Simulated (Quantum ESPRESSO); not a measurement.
# MnO2: cost and accuracy of the plane-wave cutoff

Aim: see how far moments and order energies of MnO2 move with the plane-wave cutoff, and what each rung costs.

Method: PBE with U = 3.2 eV on Mn d (ortho-atomic projectors); plane waves with GBRV 1.5 PBE potentials, no spin-orbit coupling (settings of the first rung), in Quantum ESPRESSO 7.5.

**1. The starting structure**

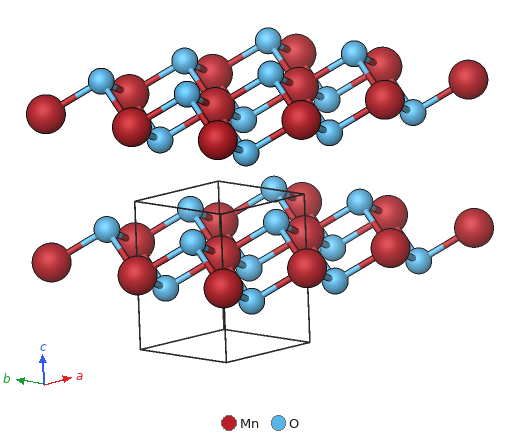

The starting structure, seen from a free direction (manganese red, oxygen blue). 3×2×2 cells are drawn. Some periodic images of atoms are drawn too.

The cell comes from Materials Project 2023-11-01, a database of computed structures, and need not be the stable phase.

**2. Rung 1, start ferro +**

File pw.in:

```
&CONTROL
  calculation = 'scf'
  prefix = 'pwscf'
  outdir = './tmp'
  pseudo_dir = './pseudo'
  disk_io = 'nowf'
/
&SYSTEM
  ibrav = 0
  celldm(1) = 8
  nat = 3
  ntyp = 2
  ecutwfc = 18
  ecutrho = 126
  nbnd = 23
  occupations = 'smearing'
  smearing = 'fd'
  degauss = 0.00999582
  nspin = 2
  starting_magnetization(1) = 0.3
  starting_magnetization(2) = 0
/
&ELECTRONS
  conv_thr = 6d-09
  electron_maxstep = 150
  mixing_beta = 0.3
/
ATOMIC_SPECIES
Mn     54.9380 mn_pbe_v1.5.uspp.F.UPF
O      15.9990 o_pbe_v1.2.uspp.F.UPF
CELL_PARAMETERS alat
   0.6747688018172    0.0000000000000    0.0000000000000
  -0.3373844009086    0.5843669240732    0.0000000000000
   0.0000000000000    0.0000000000000    1.0869170960348
ATOMIC_POSITIONS crystal
Mn      0.0000000000    0.0000000000    0.5000000000
O       0.6666666700    0.3333333300    0.2937074300
O       0.3333333300    0.6666666700    0.7062925700
K_POINTS automatic
8 8 8 0 0 0
HUBBARD {ortho-atomic}
U Mn-3d 3.2000
```

Launch:

```
> OMP_NUM_THREADS=1 mpirun -n 2 pw.x -nk 2 -in pw.in > pw.out
```

Output:

```text
Program PWSCF v.7.5 starts

     Message from routine setup:
     using ibrav=0 with symmetry is DISCOURAGED, use correct ibrav instead

     K-points division:     npool     =       2
     Subspace diagonalization in iterative solution of the eigenvalue problem:

     bravais-lattice index     =            0
     lattice parameter (alat)  =       8.0000  a.u.
     unit-cell volume          =     219.4356 (a.u.)^3
     number of atoms/cell      =            3
     number of atomic types    =            2
     number of electrons       =        27.00
     number of Kohn-Sham states=           23
     kinetic-energy cutoff     =      18.0000  Ry
     charge density cutoff     =     126.0000  Ry
     scf convergence threshold =      6.0E-09
     mixing beta               =       0.3000
     number of iterations used =            8  plain     mixing
     Exchange-correlation= SLA  PW   PBE  PBE
                           (   1   4   3   4   0   0   0)
     Hubbard projectors: ortho-atomic
     Hubbard parameters of DFT+U (Dudarev formulation) in eV:
     U(Mn-3d) =  3.2000

     Internal variables: lda_plus_u =T, lda_plus_u_kind = 0

     Internal variables: orbital_resolved =F, hub_pot_fix =F, apply_U = F

     celldm(1)=   8.000000  celldm(2)=   0.000000  celldm(3)=   0.000000
     celldm(4)=   0.000000  celldm(5)=   0.000000  celldm(6)=   0.000000

     crystal axes: (cart. coord. in units of alat)
               a(1) = (   0.674769   0.000000   0.000000 )
               a(2) = (  -0.337384   0.584367   0.000000 )
               a(3) = (   0.000000   0.000000   1.086917 )

     reciprocal axes: (cart. coord. in units 2 pi/alat)
               b(1) = (  1.481989  0.855627 -0.000000 )
               b(2) = (  0.000000  1.711254  0.000000 )
               b(3) = (  0.000000 -0.000000  0.920033 )

     PseudoPot. # 1 for Mn read from file:
     mn_pbe_v1.5.uspp.F.UPF
     Pseudo is Ultrasoft + core correction, Zval = 15.0

     PseudoPot. # 2 for O  read from file:
     o_pbe_v1.2.uspp.F.UPF
     Pseudo is Ultrasoft + core correction, Zval =  6.0

     atomic species   valence    mass     pseudopotential
     Mn               15.00    54.93800     Mn( 1.00)
     O                 6.00    15.99900     O ( 1.00)

     Starting magnetic structure
     atomic species   magnetization
     Mn              0.300
     O               0.000

     12 Sym. Ops., with inversion, found

   Cartesian axes

     site n.     atom                  positions (alat units)
         1        Mn     tau(   1) = (   0.0000000   0.0000000   0.5434585  )
         2        O      tau(   2) = (   0.3373844   0.1947890   0.3192356  )
         3        O      tau(   3) = (  -0.0000000   0.3895780   0.7676815  )

     number of k points=    65  Fermi-Dirac smearing, width (Ry)=  0.0100
                       cart. coord. in units 2pi/alat
        k(    1) = (   0.0000000   0.0000000   0.0000000), wk =   0.0019531
        k(    2) = (   0.0000000   0.0000000   0.1150042), wk =   0.0039062
        k(    3) = (   0.0000000   0.0000000   0.2300083), wk =   0.0039062
        k(    4) = (   0.0000000   0.0000000   0.3450125), wk =   0.0039062
        k(    5) = (   0.0000000   0.0000000  -0.4600167), wk =   0.0019531
        [... 60 further k-points ...]

     Dense  grid:     5275 G-vectors     FFT dimensions: (  20,  20,  32)

     Smooth grid:     2297 G-vectors     FFT dimensions: (  15,  15,  24)

     Check: negative core charge=   -0.000364
     Generating pointlists ...
     new r_m :   0.1854 (alat units)  1.4833 (a.u.) for type    1
     new r_m :   0.1854 (alat units)  1.4833 (a.u.) for type    2

     Initial potential from superposition of free atoms

     starting charge      26.4999, renormalised to      27.0000

     STARTING HUBBARD OCCUPATIONS:

     =================== HUBBARD OCCUPATIONS ===================
     ------------------------ ATOM    1 ------------------------
     Tr[ns(  1)] (up, down, total) =   5.00000  0.00000  5.00000
     Atomic magnetic moment for atom   1 =   5.00000
     [... lines left out ...]
     Number of occupied Hubbard levels =    5.0000

     Atomic wfc used for Hubbard projectors are orthogonalized

     Starting wfcs are   21 randomized atomic wfcs +    2 random wfcs

     Self-consistent Calculation

     iteration #  1     ecut=    18.00 Ry     beta= 0.30
     Davidson diagonalization with overlap
     ethr =  1.00E-02,  avg # of iterations =  5.0

     =================== HUBBARD OCCUPATIONS ===================
     ------------------------ ATOM    1 ------------------------
     Tr[ns(  1)] (up, down, total) =   3.54518  0.41188  3.95706
     Atomic magnetic moment for atom   1 =   3.13331
     [... lines left out ...]
     Number of occupied Hubbard levels =    3.9571

     total energy              =    -272.23929286 Ry
     estimated scf accuracy    <       3.46401553 Ry

     total magnetization       =     3.00 Bohr mag/cell
     absolute magnetization    =     3.29 Bohr mag/cell

     iteration #  2     ecut=    18.00 Ry     beta= 0.30
     Davidson diagonalization with overlap
     ethr =  1.00E-02,  avg # of iterations =  1.8

     total energy              =    -272.74441433 Ry
     estimated scf accuracy    <       0.49622347 Ry

     total magnetization       =     3.00 Bohr mag/cell
     absolute magnetization    =     3.34 Bohr mag/cell

     [... further iterations left out ...]

     iteration # 13     ecut=    18.00 Ry     beta= 0.30
     Davidson diagonalization with overlap
     ethr =  2.04E-09,  avg # of iterations =  1.5

     negative rho (up, down):  1.304E-06 1.248E-03

     total energy              =    -272.80576726 Ry
     estimated scf accuracy    <       0.00000002 Ry

     total magnetization       =     3.00 Bohr mag/cell
     absolute magnetization    =     3.27 Bohr mag/cell

     iteration # 14     ecut=    18.00 Ry     beta= 0.30
     Davidson diagonalization with overlap
     ethr =  7.92E-11,  avg # of iterations =  2.0

     negative rho (up, down):  2.416E-07 1.255E-03

     Magnetic moment per site  (integrated on atomic sphere of radius R)
     atom   1 (R=0.185)  charge= 11.9316  magn=  2.6868
     atom   2 (R=0.185)  charge=  5.2747  magn= -0.0483
     atom   3 (R=0.185)  charge=  5.2747  magn= -0.0483

     End of self-consistent calculation

     =================== HUBBARD OCCUPATIONS ===================
     ------------------------ ATOM    1 ------------------------
     Tr[ns(  1)] (up, down, total) =   4.08502  1.07644  5.16146
     Atomic magnetic moment for atom   1 =   3.00857
     [... lines left out ...]
     Number of occupied Hubbard levels =    5.1615

     Number of k-points >= 100: set verbosity='high' to print the bands.

     the Fermi energy is     8.2985 ev

!    total energy              =    -272.80578027 Ry
     estimated scf accuracy    <          1.8E-09 Ry
     smearing contrib. (-TS)   =      -0.00005916 Ry
     internal energy E=F+TS    =    -272.80572111 Ry

     The total energy is F=E-TS. E is the sum of the following terms:
     one-electron contribution =    -185.83195820 Ry
     hartree contribution      =     103.03711005 Ry
     xc contribution           =     -40.26352208 Ry
     ewald contribution        =    -149.89975398 Ry
     Hubbard energy            =       0.15240310 Ry

     total magnetization       =     3.00 Bohr mag/cell
     absolute magnetization    =     3.27 Bohr mag/cell

     convergence has been achieved in  14 iterations

=------------------------------------------------------------------------------=
   JOB DONE.
=------------------------------------------------------------------------------=
```

Elapsed: 8.8 s, on 2 MPI ranks of Intel Xeon Platinum 8259CL at 2.50GHz (Skylake/Cascade Lake), shared host; peak memory 0.15 GiB.

Spin moment in the atom's sphere by atom:

| atom | spin moment in the atom's sphere (μB) |
| --- | --- |
| Mn1 | 2.69 |
| O2 | -0.05 |
| O3 | -0.05 |

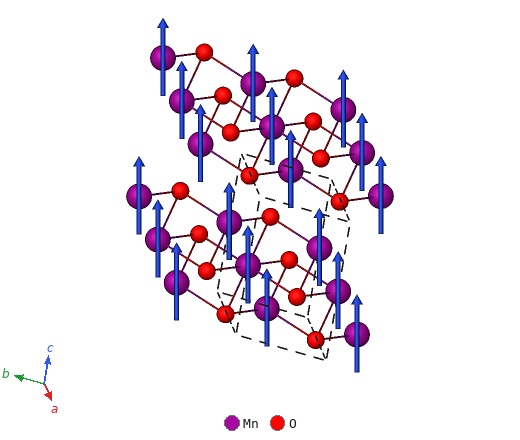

Spin moment in the atom's sphere as arrows, the longest 2.69 μB. Up and down stand for the sign. Arrows give size and sign along the axis of quantisation, drawn up and down the page. 2×2×2 cells are drawn. Some periodic images of atoms are drawn too.

Read from the output:

```
magnetization : 3 μB
final state   : ferromagnetic
```

**3. Rung 1, start antiferro q=(0,0,1/2) +-**

The wavevector q is in fractions of the reciprocal vectors of the crystal's primitive cell, as the cells of these inputs are built from it; moments change sign between cells as cos(2π q·R).

File pw.in:

```
&CONTROL
  calculation = 'scf'
  prefix = 'pwscf'
  outdir = './tmp'
  pseudo_dir = './pseudo'
  disk_io = 'nowf'
/
&SYSTEM
  ibrav = 0
  celldm(1) = 8
  nat = 6
  ntyp = 3
  ecutwfc = 18
  ecutrho = 126
  nbnd = 37
  occupations = 'smearing'
  smearing = 'fd'
  degauss = 0.00999582
  nspin = 2
  starting_magnetization(1) = 0.3
  starting_magnetization(2) = -0.3
  starting_magnetization(3) = 0
/
&ELECTRONS
  conv_thr = 1.2d-08
  electron_maxstep = 150
  mixing_beta = 0.3
/
ATOMIC_SPECIES
Mn1    54.9380 mn_pbe_v1.5.uspp.F.UPF
Mn2    54.9380 mn_pbe_v1.5.uspp.F.UPF
O      15.9990 o_pbe_v1.2.uspp.F.UPF
CELL_PARAMETERS alat
   0.6747688018172    0.0000000000000    0.0000000000000
  -0.3373844009086    0.5843669240732    0.0000000000000
   0.0000000000000    0.0000000000000    2.1738341920697
ATOMIC_POSITIONS crystal
Mn1     0.0000000000    0.0000000000    0.2500000000
Mn2     0.0000000000    0.0000000000    0.7500000000
O       0.6666666700    0.3333333300    0.1468537150
O       0.6666666700    0.3333333300    0.6468537150
O       0.3333333300    0.6666666700    0.3531462850
O       0.3333333300    0.6666666700    0.8531462850
K_POINTS automatic
8 8 4 0 0 0
HUBBARD {ortho-atomic}
U Mn1-3d 3.2000
U Mn2-3d 3.2000
```

Output:

```text
     [... lines left out ...]
Program PWSCF v.7.5 starts
     [... lines left out ...]
     number of atoms/cell      =            6
     [... lines left out ...]
     number of electrons       =        54.00
     number of Kohn-Sham states=           37
     kinetic-energy cutoff     =      18.0000  Ry
     charge density cutoff     =     126.0000  Ry
     scf convergence threshold =      1.2E-08
     [... lines left out ...]
     12 Sym. Ops., with inversion, found ( 6 have fractional translation)
     [... lines left out ...]
     number of k points=    35  Fermi-Dirac smearing, width (Ry)=  0.0100
     [... lines left out ...]
     iteration # 14     ecut=    18.00 Ry     beta= 0.30
     [... lines left out ...]
     Magnetic moment per site  (integrated on atomic sphere of radius R)
     atom   1 (R=0.185)  charge= 11.9311  magn=  2.6766
     atom   2 (R=0.185)  charge= 11.9311  magn= -2.6766
     atom   3 (R=0.185)  charge=  5.2750  magn= -0.0453
     atom   4 (R=0.185)  charge=  5.2750  magn=  0.0453
     atom   5 (R=0.185)  charge=  5.2750  magn= -0.0453
     atom   6 (R=0.185)  charge=  5.2750  magn=  0.0453
     [... lines left out ...]
     Tr[ns(  1)] (up, down, total) =   4.07931  1.08128  5.16059
     [... lines left out ...]
     Tr[ns(  2)] (up, down, total) =   1.08128  4.07931  5.16059
     [... lines left out ...]
     the Fermi energy is     8.4211 ev
!    total energy              =    -545.61502277 Ry
     estimated scf accuracy    <          8.5E-09 Ry
     smearing contrib. (-TS)   =      -0.00005709 Ry
     [... lines left out ...]
     total magnetization       =     0.00 Bohr mag/cell
     absolute magnetization    =     6.50 Bohr mag/cell
     convergence has been achieved in  14 iterations
```

It took 16 s on 2 MPI ranks; peak memory 0.19 GiB.

Spin moment in the atom's sphere by atom:

| atom | spin moment in the atom's sphere (μB) |
| --- | --- |
| Mn1 | 2.68 |
| Mn2 | -2.68 |
| O3 | -0.05 |
| O4 | 0.05 |
| O5 | -0.05 |
| O6 | 0.05 |

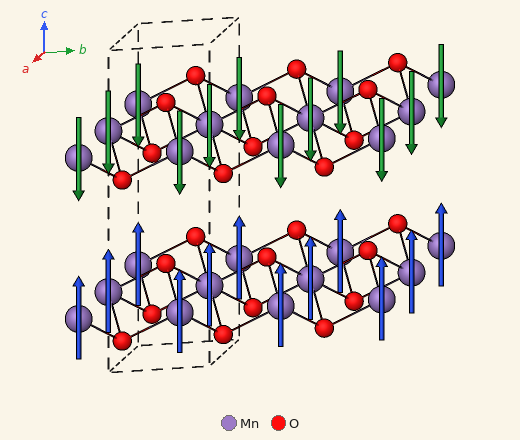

Spin moment in the atom's sphere as arrows, the longest 2.68 μB. Up and down stand for the sign. Arrows give size and sign along the axis of quantisation, drawn up and down the page. The two directions have two colours. 2×3×1 cells are drawn. Some periodic images of atoms are drawn too.

This step gave:

```
magnetization : 0 μB
final state   : antiferromagnetic
```

**4. Rung 2, start ferro +**

File pw.in:

```
&CONTROL
  calculation = 'scf'
  prefix = 'pwscf'
  outdir = './tmp'
  pseudo_dir = './pseudo'
  disk_io = 'nowf'
/
&SYSTEM
  ibrav = 0
  celldm(1) = 8
  nat = 3
  ntyp = 2
  ecutwfc = 24
  ecutrho = 168
  nbnd = 23
  occupations = 'smearing'
  smearing = 'fd'
  degauss = 0.00999582
  nspin = 2
  starting_magnetization(1) = 0.3
  starting_magnetization(2) = 0
/
&ELECTRONS
  conv_thr = 6d-09
  electron_maxstep = 150
  mixing_beta = 0.3
/
ATOMIC_SPECIES
Mn     54.9380 mn_pbe_v1.5.uspp.F.UPF
O      15.9990 o_pbe_v1.2.uspp.F.UPF
CELL_PARAMETERS alat
   0.6747688018172    0.0000000000000    0.0000000000000
  -0.3373844009086    0.5843669240732    0.0000000000000
   0.0000000000000    0.0000000000000    1.0869170960348
ATOMIC_POSITIONS crystal
Mn      0.0000000000    0.0000000000    0.5000000000
O       0.6666666700    0.3333333300    0.2937074300
O       0.3333333300    0.6666666700    0.7062925700
K_POINTS automatic
8 8 8 0 0 0
HUBBARD {ortho-atomic}
U Mn-3d 3.2000
```

Output:

```text
     [... lines left out ...]
Program PWSCF v.7.5 starts
     [... lines left out ...]
     number of atoms/cell      =            3
     [... lines left out ...]
     number of electrons       =        27.00
     number of Kohn-Sham states=           23
     kinetic-energy cutoff     =      24.0000  Ry
     charge density cutoff     =     168.0000  Ry
     scf convergence threshold =      6.0E-09
     [... lines left out ...]
     12 Sym. Ops., with inversion, found
     [... lines left out ...]
     number of k points=    65  Fermi-Dirac smearing, width (Ry)=  0.0100
     [... lines left out ...]
     iteration # 14     ecut=    24.00 Ry     beta= 0.30
     [... lines left out ...]
     Magnetic moment per site  (integrated on atomic sphere of radius R)
     atom   1 (R=0.185)  charge= 11.8029  magn=  2.8061
     atom   2 (R=0.185)  charge=  5.2700  magn= -0.1021
     atom   3 (R=0.185)  charge=  5.2700  magn= -0.1021
     [... lines left out ...]
     Tr[ns(  1)] (up, down, total) =   4.13386  0.96016  5.09402
     [... lines left out ...]
     the Fermi energy is     8.1688 ev
!    total energy              =    -275.28181517 Ry
     estimated scf accuracy    <          4.3E-10 Ry
     smearing contrib. (-TS)   =      -0.00004336 Ry
     [... lines left out ...]
     total magnetization       =     3.00 Bohr mag/cell
     absolute magnetization    =     3.47 Bohr mag/cell
     convergence has been achieved in  14 iterations
```

Elapsed: 16 s, on 2 MPI ranks; peak memory 0.17 GiB; 32 s of CPU time.

Read from the output:

```yaml
magnetization: 3 μB
final_state: ferromagnetic
largest_moment: 2.806 μB
```

**5. Rung 2, start antiferro q=(0,0,1/2) +-**

File pw.in:

```
&CONTROL
  calculation = 'scf'
  prefix = 'pwscf'
  outdir = './tmp'
  pseudo_dir = './pseudo'
  disk_io = 'nowf'
/
&SYSTEM
  ibrav = 0
  celldm(1) = 8
  nat = 6
  ntyp = 3
  ecutwfc = 24
  ecutrho = 168
  nbnd = 37
  occupations = 'smearing'
  smearing = 'fd'
  degauss = 0.00999582
  nspin = 2
  starting_magnetization(1) = 0.3
  starting_magnetization(2) = -0.3
  starting_magnetization(3) = 0
/
&ELECTRONS
  conv_thr = 1.2d-08
  electron_maxstep = 150
  mixing_beta = 0.3
/
ATOMIC_SPECIES
Mn1    54.9380 mn_pbe_v1.5.uspp.F.UPF
Mn2    54.9380 mn_pbe_v1.5.uspp.F.UPF
O      15.9990 o_pbe_v1.2.uspp.F.UPF
CELL_PARAMETERS alat
   0.6747688018172    0.0000000000000    0.0000000000000
  -0.3373844009086    0.5843669240732    0.0000000000000
   0.0000000000000    0.0000000000000    2.1738341920697
ATOMIC_POSITIONS crystal
Mn1     0.0000000000    0.0000000000    0.2500000000
Mn2     0.0000000000    0.0000000000    0.7500000000
O       0.6666666700    0.3333333300    0.1468537150
O       0.6666666700    0.3333333300    0.6468537150
O       0.3333333300    0.6666666700    0.3531462850
O       0.3333333300    0.6666666700    0.8531462850
K_POINTS automatic
8 8 4 0 0 0
HUBBARD {ortho-atomic}
U Mn1-3d 3.2000
U Mn2-3d 3.2000
```

Output:

```text
     [... lines left out ...]
Program PWSCF v.7.5 starts
     [... lines left out ...]
     number of atoms/cell      =            6
     [... lines left out ...]
     number of electrons       =        54.00
     number of Kohn-Sham states=           37
     kinetic-energy cutoff     =      24.0000  Ry
     charge density cutoff     =     168.0000  Ry
     scf convergence threshold =      1.2E-08
     [... lines left out ...]
     12 Sym. Ops., with inversion, found ( 6 have fractional translation)
     [... lines left out ...]
     number of k points=    35  Fermi-Dirac smearing, width (Ry)=  0.0100
     [... lines left out ...]
     iteration # 15     ecut=    24.00 Ry     beta= 0.30
     [... lines left out ...]
     Magnetic moment per site  (integrated on atomic sphere of radius R)
     atom   1 (R=0.185)  charge= 11.8028  magn=  2.8040
     atom   2 (R=0.185)  charge= 11.8028  magn= -2.8040
     atom   3 (R=0.185)  charge=  5.2701  magn= -0.0995
     atom   4 (R=0.185)  charge=  5.2701  magn=  0.0995
     atom   5 (R=0.185)  charge=  5.2701  magn= -0.0995
     atom   6 (R=0.185)  charge=  5.2701  magn=  0.0995
     [... lines left out ...]
     Tr[ns(  1)] (up, down, total) =   4.13264  0.96128  5.09393
     [... lines left out ...]
     Tr[ns(  2)] (up, down, total) =   0.96128  4.13264  5.09392
     [... lines left out ...]
     the Fermi energy is     8.1667 ev
!    total energy              =    -550.56334772 Ry
     estimated scf accuracy    <          1.9E-09 Ry
     smearing contrib. (-TS)   =      -0.00006479 Ry
     [... lines left out ...]
     total magnetization       =     0.00 Bohr mag/cell
     absolute magnetization    =     6.93 Bohr mag/cell
     convergence has been achieved in  15 iterations
```

Elapsed: 34 s, on 2 MPI ranks; peak memory 0.23 GiB; 67 s of CPU time.

Read from the output:

- magnetization: 0 μB
- final state: antiferromagnetic
- largest moment: 2.804 μB

(Part 1 of 2 ends here.)

[Logs and program files are shortened in this print: banners, set-up blocks, solver, clock and traceback lines can be left out without a mark of their own.]

[Logs are printed without paths, hosts, clocks, repeated set-up lines and the standing remarks that a program may print on its own settings, such as how far it seeks lower states.]

[Hosts, paths, dates, database ids (printed as entryN), source tags and the programs' standing remarks are cut or masked in the printed files.]

[Where a cell is said to come from a database of computed structures, the database is the Materials Project.]
